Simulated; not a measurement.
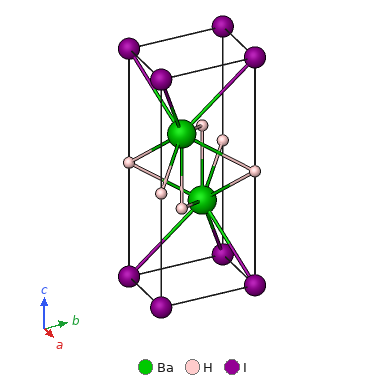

System: Ba₂H₃I, space group P-3m1 (No. 164). The picture shows the cell.

Input of the run:
```
crystal:
  lattice:
    - [4.5099555884, 0.0, 0.0]
    - [-2.2549777942, 3.9057361095, 0.0]
    - [0.0, 0.0, 8.099937519]
  atoms:
    - { symbol: Ba, position: [0.6666666667, 0.3333333333, 0.6840154662] }
    - { symbol: Ba, position: [0.3333333333, 0.6666666667, 0.3159845338] }
    - { symbol: H, position: [0.6666666667, 0.3333333333, 0.3564635522] }
    - { symbol: H, position: [0.3333333333, 0.6666666667, 0.6435364478] }
    - { symbol: H, position: [0.0, 0.0, 0.5] }
    - { symbol: I, position: [0.0, 0.0, 0.0] }
kpoints:
  mp_grid: { grid: [6, 6, 4] }
hamiltonian:
  xc: pbe
scf:
  occupations: { method: fixed }
dielectric: {}
```

Run as:
```bash
dft run input.yaml --threads 4 --pin off --max-ram 5529MiB --backend cpu --events-out ev --progress --plain --runs-dir out
```

How it was computed, with an electronic-structure code: Born effective charges by linear response at the zone centre, in units of the proton charge, Cartesian axes of the given cell; DFT, PBE, plane waves, PAW. Level: PBE, no spin polarisation.

- periodic directions: 3
- potentials: PAW
- wave cutoff: 420 eV
- k mesh: 6×6×4

Predict the mean Born effective charge of each atom. The cases: Ba 1; Ba 2; H 1; H 2; H 3; I.

Ba 1 and Ba 2 share the largest size, 2.35 e, and the charges add up to 0.00 e. I is the most anisotropic: its diagonal components run from −1.57 to −1.13 e.

```
atom  mean Born effective charge (e)  Born charge xx (e)  Born charge zz (e)
Ba 1                            2.35               2.392               2.251
Ba 2                            2.35               2.392               2.251
 H 1                           -1.11              -1.171              -0.982
 H 2                           -1.11              -1.171              -0.982
 H 3                           -1.19              -1.310              -0.964
   I                           -1.28              -1.132              -1.573
```

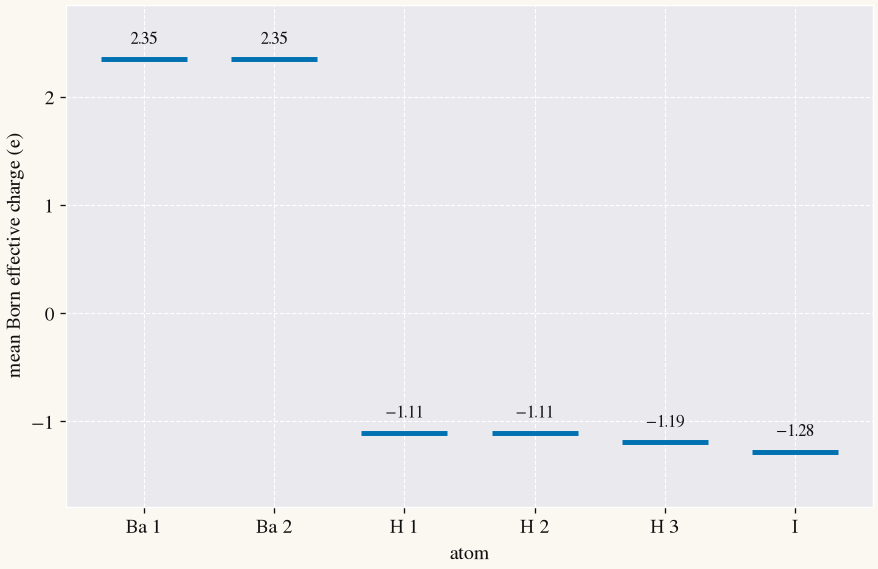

Run time: the run behind this (6 atoms in its input) took 64 s on 4 threads of Arm Neoverse V1, with a peak memory of 1.1 GiB. The host was shared, so the time is rough. The program was a development build.
